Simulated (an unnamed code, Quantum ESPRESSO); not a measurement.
# AlN (P6_3mc): modes at Γ and the response to a field, part 4 of 4

Which modes does AlN (P6_3mc) have at the zone centre?

Quantum ESPRESSO 7.5; DFT PBE, scalar-relativistic, plane waves, GBRV ultrasoft pseudopotentials.

So far, highest optical zone-centre mode (no LO-TO term) (cm⁻¹): 706 in steps 6, 7 and 8.

The database entry behind the starting cell differs from later determinations by our own check (inner coordinate u about 0.002 short), so it need not match the best structure at ambient conditions.

### Step 12. Cross-check with the unnamed code

The same cell goes through another code, with its own cutoff. It uses its own PAW datasets, so the potentials differ. Its k mesh is centred on Γ.

This step: DFT PBE, scalar-relativistic, plane waves, PAW (unnamed code).

File input.yaml:

```yaml
crystal:
  lattice:
    - [3.1321754261, 0.0, 0.0]
    - [-1.5660877138, 2.7125434877, 0.0]
    - [0.0, 0.0, 5.0245496105]
  atoms:
    - { symbol: Al, position: [0.3333333333, 0.6666666667, -0.0006735727] }
    - { symbol: Al, position: [0.6666666667, 0.3333333333, 0.4993264273] }
    - { symbol: "N", position: [0.3333333333, 0.6666666667, 0.3806735727] }
    - { symbol: "N", position: [0.6666666667, 0.3333333333, 0.8806735727] }
kpoints:
  mp_grid: { grid: [9, 9, 4] }
hamiltonian:
  xc: pbe
scf:
  occupations: { method: fixed }
output:
  eigenvalues: true
phonons:
  method: dfpt
  dielectric: true
  rigid_motions: translations
```

Started as:

```
$ dft run input.yaml --threads 4 --pin off --max-ram 8192MiB --backend cpu --events-out ev --progress --plain --runs-dir out
```

Numbers of over 12 decimals in the logs are rounded to 6 here.

Output:

```text
Engine: dft, x86_64-unknown-linux-gnu
Pseudopotentials: kind: paw
Pseudopotential: Al, paw, valence charge 3, recommended cutoff 420 eV (normal), Al.paw
Pseudopotential: N, paw, valence charge 5, recommended cutoff 420 eV (normal), N.paw
Functional definition: PBE
  parameter kappa = 0.804
  parameter beta = 0.066725
  exchange = pbe_x(kappa = kappa, mu = beta*pi^2/3)
  correlation = pbe_c(beta = beta)
Crystal: 4 atoms, lattice volume = 42.689 Å³
Basis set: ecut = 420 eV, 833 PW (Γ), exchange–correlation on 48×48×72 points (8 copies of the dense FFT grid, shifted against one another)
Bands: 12, of which v1, the nominal top of the filled ones, is band 8 counted from 1 (7 counted from 0)
Symmetry: 12 space group operations
k-points: 95 of 324 (irreducible under 2 space group operations, time reversal used)
Non-local potential: Al, projectors of the file, l = 0: 2, l = 1: 2, l = 2: 1
Non-local potential: N, projectors of the file, l = 0: 2, l = 1: 2, l = 2: 1
PAW form: soft (Blöchl's): semilocal exchange-correlation on the pseudo side does not see the compensation charge
PAW one-centre angular grid: Al, 110 points (default); XC on 64 Gauss nodes
PAW one-centre angular grid: N, 110 points (default); XC on 64 Gauss nodes
Initial density: superposition of atomic densities (neutral atoms: chi_scale 0, normalization atom), corrected by the library's trained network
Initial wavefunctions: pseudopotential atomic-orbital guess
Functional: x = pbe(κ = 0.804, μ = 0.219515), c = pbe(β = 0.066725)
SCF iter   1: F=—  HF=-1848.507337 eV  |F-HF|=—  |Δ(HF+E_count)|=         —  Δρ=8.11e-4  dr2=1.31e-4  ethr=1.77e-3  ⟨swp⟩=4.9  Hψ=6298  notcnv=0  defer=177
preconditioner: auto → none  [insulator: Δε(μ)=4.013 eV  Ē_g=12.962 eV  n_scr=8 (ndim 8)  ℏωp=22.7 eV  f_vac=0.000  ε∞_Penn≈4.1]
SCF iter   2: F=—  HF=-1848.507657 eV  |F-HF|=—  |Δ(HF+E_count)|=   3.20e-4  Δρ=4.19e-4  dr2=2.27e-5  ethr=8.17e-7  ⟨swp⟩=2.3  Hψ=2840  notcnv=0  defer=190
SCF iter   3: F=—  HF=-1848.507722 eV  |F-HF|=—  |Δ(HF+E_count)|=   6.57e-5  Δρ=1.84e-4  dr2=5.59e-6  ethr=1.42e-7  ⟨swp⟩=2.0  Hψ=1712  notcnv=0  defer=60
SCF iter   4: F=—  HF=-1848.507739 eV  |F-HF|=—  |Δ(HF+E_count)|=   1.69e-5  Δρ=1.49e-5  dr2=4.58e-8  ethr=3.49e-8  ⟨swp⟩=2.0  Hψ=1900  notcnv=0  defer=6
SCF iter   5: F=—  HF=-1848.507739 eV  |F-HF|=—  |Δ(HF+E_count)|=   4.80e-8  Δρ=3.76e-6  dr2=2.53e-9  ethr=2.86e-10  ⟨swp⟩=2.7  Hψ=2044  notcnv=0
SCF iter   6: F=-1848.507739 eV  HF=-1848.507739 eV  |F-HF|=2.27e-11  |Δ(HF+E_count)|=   4.72e-9  Δρ=3.75e-7  dr2=3.49e-11  ethr=1.00e-12  ⟨swp⟩=5.5  Hψ=7320  notcnv=0
SCF 1 converged in 6 iterations: F = -1848.507739 eV  dr2 = 3.49e-11
  greatest PAW one-centre occupation: 0.787 electrons in one spin orbital (limit 2), on the N atom at site 3 (counted from 0), in its partial waves of l = 0
NSCF: frozen V_eff on 4 k-points
DFPT response loops at Γ: preconditioner auto → none (the input reference at scf.mixing.eps_inf says where Resta's filter doesn't serve); β = 0.50; Broyden in place of MSR1
── the response to a field inside a basis, on 10×10×4 k-points: an SCF that follows is theirs, and a resumed run solves both again ──
Bands: 9, of which v1, the nominal top of the filled ones, is band 8 counted from 1 (7 counted from 0)
k-points: 60 of 400 (irreducible under 4 space group operations, time reversal used)
Initial density: handed on by an earlier stage of this run
Initial wavefunctions: pseudopotential atomic-orbital guess (no wavefunctions were taken with the density)
Eigensolver: Dense (60 Hₖ)
SCF iter   1: F=—  HF=-1848.510857 eV  |F-HF|=—  |Δ(HF+E_count)|=         —  Δρ=3.92e-4  dr2=9.59e-6  ethr=1.00e-1
preconditioner: auto → none  [insulator: Δε(μ)=4.642 eV  Ē_g=11.040 eV  n_scr=8 (ndim 8)  ℏωp=22.7 eV  f_vac=0.000  ε∞_Penn≈5.2]
SCF iter   2: F=—  HF=-1848.510872 eV  |F-HF|=—  |Δ(HF+E_count)|=   1.44e-5  Δρ=1.87e-4  dr2=2.74e-6  ethr=5.99e-8
SCF iter   3: F=—  HF=-1848.510877 eV  |F-HF|=—  |Δ(HF+E_count)|=   4.97e-6  Δρ=7.43e-5  dr2=6.32e-7  ethr=1.71e-8
SCF iter   4: F=-1848.510877 eV  HF=-1848.510877 eV  |F-HF|=4.89e-9  |Δ(HF+E_count)|=   5.74e-7  Δρ=5.73e-6  dr2=3.78e-9  ethr=3.95e-9
SCF 1 converged in 4 iterations: F = -1848.510877 eV  dr2 = 3.78e-9
  greatest PAW one-centre occupation: 0.786 electrons in one spin orbital (limit 2), on the N atom at site 3 (counted from 0), in its partial waves of l = 0
DFPT response loops at Γ: mixed as the last ones told, above
WARN: field response: ε∞ stands inside a basis, on 10×10×4 points; the force constants stand on the 9×9×4 k-mesh, whose period is 12.35 times the interband length at k = (0.0000, 0.0000, 0.0000), direct gap 4.016 eV, under 14: take them and everything formed from them as unconverged, and compare with a denser kpoints.mp_grid
SCF converged after 6 iterations
Free energy (F): -1848.507739 eV
Harris-Foulkes:  -1848.507739 eV  (|F-HF|=2.27e-11)
Internal energy: -1848.507739 eV  (E = F + TS)
E sigma→0 (E₀):  -1848.507739 eV
Fermi energy:    6.911484 eV
--- Per-component energies (eV) ---
  E_band       = 27.507158
  E_kinetic    = 317.098239
  E_local      = -452.067346  (includes V_loc(G=0)·N_el)
  E_nonlocal   = 110.460493
  E_hartree    = 156.771722
  E_xc         = -203.184488
  E_vxc        = -215.295050  (∫ρ·V_xc dr)
  E_paw        = -1190.033077  (= ΣΔE_a)
  E_vpaw       = -46.232867  (= ΣTr[D̂ρ^β])
  E_aug_tail   = 0.000195  (compensation charges beyond the density's cutoff)
  E_ewald      = -587.553478
  E_smearing   = -0.000000  (= −TS)
  E_closure    = 0.000000  (closes the sum)
  Σ components = -1848.507739   (vs F -1848.507739, Δ=0.00e0)
--- Band table (eV; the first three rows and the last of 95) ---
  k-point 0: bands = [... 4 lower, 6.0794, 6.7164, 6.7164, 6.9115, 10.9276, 13.4138, 17.3436, 17.9402]
  k-point 1: bands = [... 4 lower, 6.1679, 6.1679, 6.6186, 6.6186, 11.8989, 13.5263, 17.0148, 17.9129]
  k-point 2: bands = [... 4 lower, 6.3889, 6.3889, 6.3889, 6.3889, 13.2028, 13.2028, 17.0687, 17.0687]
  k-point 94: bands = [... 4 lower, 4.4235, 4.4235, 5.8458, 5.8458, 13.3982, 13.3982, 16.1227, 16.1227]
--- Phonons (Γ-DFPT): 4 representative perturbations + reference, on 95 of 324 k-points (Σ response iterations 12) ---
  k mesh reduced under 2 symmetry operations, with k and −k counted as one. Each operation leaves every solved perturbation unchanged. A smaller set is not considered because the run solves the response to a homogeneous field
  ASR residual: 1.540e-3 → 0.000e0 eV/Å²; symmetrization residual: 3.419e-4 eV/Å²
  ASR residual per site (eV/Å²): 1.54e-3 1.54e-3 2.41e-4 2.41e-4
  Γ frequencies (cm⁻¹): 0.00 0.00 0.00 236.40 236.40 534.42 591.95 632.25 632.25 645.31 645.31 702.78
  ε∞ (high-frequency dielectric tensor):
        4.480935     0.000000     0.000000
        0.000000     4.480935    -0.000000
        0.000000    -0.000000     4.702204
  ε⁰ (static dielectric tensor: ions relaxed, cell fixed):
        8.321374     0.000000     0.000000
        0.000000     8.321374    -0.000000
        0.000000    -0.000000     9.856618
  ε⁰ − ε∞ (ionic part):
        3.840440     0.000000     0.000000
        0.000000     3.840440    -0.000000
        0.000000    -0.000000     5.154413
  softest optical mode at Γ: 236.40 cm⁻¹; the repairs (sum rule, projections) moved no ω² at Γ by more than (9.76 cm⁻¹)²
  Born effective charges Z* (e; rows j = field, columns β = displacement):
    site 0:
         2.52913    0.00000    0.00000
         0.00000    2.52913   -0.00000
         0.00000   -0.00000    2.68773
    site 1:
         2.52913    0.00000    0.00000
         0.00000    2.52913   -0.00000
         0.00000   -0.00000    2.68773
    site 2:
        -2.52913   -0.00000   -0.00000
        -0.00000   -2.52913    0.00000
        -0.00000    0.00000   -2.68773
    site 3:
        -2.52913   -0.00000   -0.00000
        -0.00000   -2.52913    0.00000
        -0.00000    0.00000   -2.68773
  Z* charge neutrality: 1.503e-3 e pre-enforcement
  solved inside a basis spanned on kpoints, on 10×10×4 k-points, its susceptibility summed on 12×12×6: ε∞ is read to err by 1.6e-2, Z* by 1.2e-2 e (field_mesh: kpoints solves on kpoints); Z* is corrected for what the basis lacks
  optical modes at Γ without the LO–TO term, one row a degenerate level:
      ω (cm⁻¹)  modes    IR ((D/Å)²/amu)
        236.40      2             0.0000
        534.42      1             0.0000
        591.95      1            36.1505
        632.25      2             0.0000
        645.31      2            64.0198
        702.78      1             0.0000
  optical modes at Γ + LO–TO along q̂ = [1.0000, 0.0000, 0.0000]:
      ω (cm⁻¹)  modes    IR ((D/Å)²/amu)
        236.40      2             0.0000
        534.42      1             0.0000
        591.95      1            36.1505
        632.25      2             0.0000
        645.31      1            32.0099
        702.78      1             0.0000
        879.40      1            32.0099
  optical modes at Γ + LO–TO along q̂ = [0.0000, 1.0000, 0.0000]:
      ω (cm⁻¹)  modes    IR ((D/Å)²/amu)
        236.40      2             0.0000
        534.42      1             0.0000
        591.95      1            36.1505
        632.25      2             0.0000
        645.31      1            32.0099
        702.78      1             0.0000
        879.40      1            32.0099
  optical modes at Γ + LO–TO along q̂ = [0.0000, 0.0000, 1.0000]:
      ω (cm⁻¹)  modes    IR ((D/Å)²/amu)
        236.40      2             0.0000
        534.42      1             0.0000
        632.25      2             0.0000
        645.31      2            64.0198
        702.78      1             0.0000
        857.04      1            36.1505
```

Elapsed: 6.2 s, on 4 threads of AMD EPYC 9R45, shared host; peak memory 0.59 GiB; 21 s of CPU time.

Read from the output:

- gap on the k-mesh: 4.016 eV
- sum-rule residual before enforcement: 0.001540 eV/Å²
- miss of the charge sum rule: 0.001503 e
- estimated error of the dielectric tensor: 0.01598
- estimated error of the Born charges: 0.01245 e
- highest optical zone-centre mode (no LO-TO term): 702.8 cm⁻¹
- lowest optical zone-centre mode: 236.4 cm⁻¹
- mean high-frequency dielectric constant: 4.555
- largest Born charge in size (third of the trace): 2.582 e
- mean static dielectric constant: 8.833
- highest mode moved by the LO-TO term: 879.4 cm⁻¹

Transverse modes. Infrared lines, with heights relative to the strongest:

| position (cm⁻¹) | label | IR intensity ((D/Å)²/amu), degenerate modes summed, relative |
| --- | --- | --- |
| 236 | E2 | 0.0 |
| 534 | B1 | 0.0 |
| 592 | A1 | 56 |
| 632 | E2 | 0.0 |
| 645 | E1 | 100 |
| 703 | B1 | 0.0 |

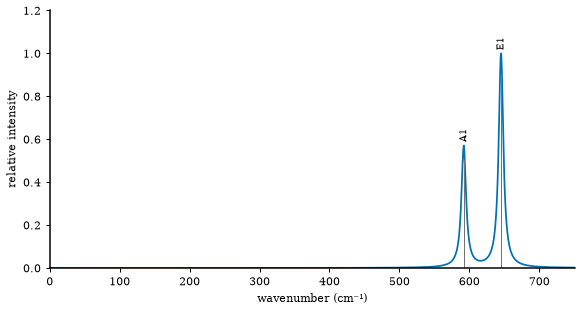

The infrared spectrum, broadened with Lorentzians of width 8 cm⁻¹; bars mark the lines.

The log warns that the force constants on this k mesh are to be taken as unconverged.

### Step 13. The two compared: QE GBRV and the unnamed code, PAW

Worked out from the results:

```
root-mean-square difference : 2.92 cm⁻¹
largest difference          : 3.76 cm⁻¹
```

Frequencies side by side, by row:

| q (reciprocal lattice) | mode | QE GBRV (cm⁻¹) | unnamed code, PAW (cm⁻¹) |
| --- | --- | --- | --- |
| 0 0 0 | 1 | 0 | 0 |
| 0 0 0 | 2 | 0 | 0 |
| 0 0 0 | 3 | 0 | 0 |
| 0 0 0 | 4 | 235.8 | 236.4 |
| 0 0 0 | 5 | 235.8 | 236.4 |
| 0 0 0 | 6 | 536.3 | 534.4 |
| 0 0 0 | 7 | 595.5 | 592 |
| 0 0 0 | 8 | 636 | 632.2 |
| 0 0 0 | 9 | 636 | 632.2 |
| 0 0 0 | 10 | 648.6 | 645.3 |
| 0 0 0 | 11 | 648.6 | 645.3 |
| 0 0 0 | 12 | 705.9 | 702.8 |

The two runs side by side. Further quantities:

| quantity | QE GBRV | unnamed code, PAW |
| --- | --- | --- |
| mean ε∞ | 4.563 | 4.555 |
| largest Born charge in size (e; the first before, the second after the charge sum rule) | 2.588 | 2.582 |

At the zone centre the largest difference (acoustic modes at Γ apart) is 0.5 % of the highest mode.

### Step 14. What came out

```json
{"space group after relaxation": "P6_3mc", "volume per atom": "10.7 Å³", "gap on the k-mesh": "4.01 eV", "highest optical zone-centre mode (no LO-TO term)": "705.9 cm⁻¹", "lowest optical zone-centre mode": "235.8 cm⁻¹", "highest mode moved by the LO-TO term": "882.3 cm⁻¹", "mean high-frequency dielectric constant": "4.56", "largest Born charge in size (third of the trace)": "2.59 e", "mean static dielectric constant": "8.81", "imaginary optical modes at the zone centre (no q mesh in this session)": "none", "largest difference from the unnamed code, PAW": "3.76 cm⁻¹"}
```

At the PBE level the optical modes of AlN (P6_3mc) at the zone centre (no LO-TO term) run from 236 to 706 cm⁻¹. Along the directions run, the highest mode that the macroscopic field moves lies at 882 cm⁻¹. Lattice motion raises the mean dielectric constant from 4.563 to 8.811. The Born charge of Al is 2.586 e against a formal charge of +3, somewhat under it. Of the 9 optical modes, 4 are Raman active alone, 2 are silent and 3 are both infrared and Raman active. QE GBRV and the unnamed code, PAW differ by 2.9 cm⁻¹ in the root mean square and by 3.8 cm⁻¹ at most, 0.5 % of the highest mode compared (acoustic modes at Γ left out); the two use different potentials, and the cell was not relaxed for the second set. These are harmonic frequencies at zero temperature: anharmonic shifts and linewidths and thermal expansion are left out. The unnamed code's log warns that force constants on this k mesh are to be taken as unconverged, an error that the frequencies of both programs share.

Comparison with the measured values:

| quantity | measured | PBE GBRV ultrasoft, Quantum ESPRESSO |
| --- | --- | --- |
| lattice constant a (Å) | 3.111 | 3.132 (+0.7 %) |
| Raman mode, E2(low), bond-bending E2^1 (cm⁻¹) | 249 | 236 (-5.3 %) |
| Raman mode, A1(TO) (cm⁻¹) | 610 | 596 (-2.4 %) |
| Raman mode, E2(high), E2^2 (cm⁻¹) | 657 | 636 (-3.2 %) |
| Raman mode, E1(TO) (cm⁻¹) | 669 | 649 (-3.0 %) |

Measured values from arxiv:1112.6088 (2011) and arxiv:cond-mat/0301045 (2003).

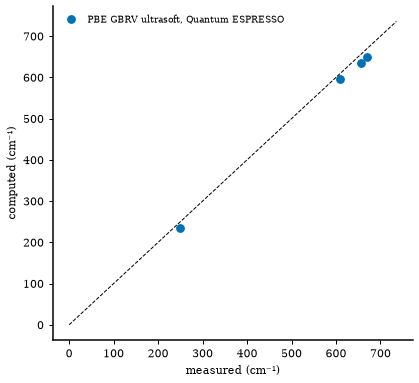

Computed against measured frequencies; the dashed line marks agreement.

Verdict: Measured modes were matched to the nearest mode of that symmetry; at PBE GBRV ultrasoft, Quantum ESPRESSO, 4 of them have a partner, and the computed frequencies miss them by 3.5 % on average (mean signed -3.5 %), which is fair agreement. The lattice constant a is off by +0.7 %: good agreement. The grades are ours: good and fair within 0.7 and 1.5 % for the lattice constant a and 3 and 7 % for the Raman mode. For lattice constants and Raman mode the calculation has a static lattice, without zero-point motion or thermal expansion (measured at up to 300 K). As a rule both would widen the computed cell, so the excess over experiment is if anything larger than shown. Limits of convergence are named above.

[Host names and launcher messages were left out of these logs when they were recorded.]

[Logs are printed without paths, hosts, clocks, repeated set-up lines and the standing remarks that a program may print on its own settings, such as how far it seeks lower states.]

[Hosts, paths, dates, database ids (printed as entryN), source tags and the programs' standing remarks are cut or masked in the printed files.]
